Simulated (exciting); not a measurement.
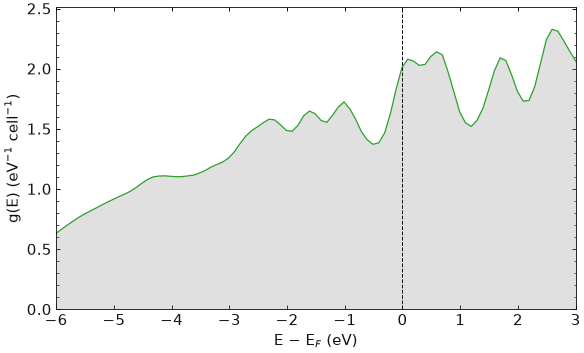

Density of states. Energies are counted from the Fermi level.

System: Mg, space group P6_3/mmc, 4 atoms in the cell.

```cif
data_structure
_symmetry_space_group_name_H-M 'P 1'
_symmetry_Int_Tables_number 1
_cell_length_a 3.1768
_cell_length_b 3.1768
_cell_length_c 10.3189
_cell_angle_alpha 90.000
_cell_angle_beta 90.000
_cell_angle_gamma 120.000
_cell_volume 90.19
loop_
_atom_site_label
_atom_site_type_symbol
_atom_site_fract_x
_atom_site_fract_y
_atom_site_fract_z
_atom_site_occupancy
Mg1 Mg 0.66667 0.33333 0.75000 1
Mg2 Mg 0.00000 0.00000 0.50000 1
Mg3 Mg 0.33333 0.66667 0.25000 1
Mg4 Mg 0.00000 0.00000 0.00000 1
```

Computed with exciting sodium: PBE, all-electron LAPW+lo, shipped species files, valence relativity iora*, no spin polarisation, no spin-orbit coupling, 10×10×3 k mesh, Fermi-Dirac smearing of 0.05 eV.

Metal or insulator, and how many states lie at the Fermi level?

Answer. It is a metal. The density of states at the Fermi level is about 1.9 per eV and cell (mean within 0.25 eV), or 0.48 per atom.

Cost: the PBE band structure behind this (4 atoms in its input) took 5.8 min (wall time) on one thread of Arm Neoverse V2. The command was `OMP_NUM_THREADS=1 exciting_smp`. The host was shared with other jobs, which can slow a run.
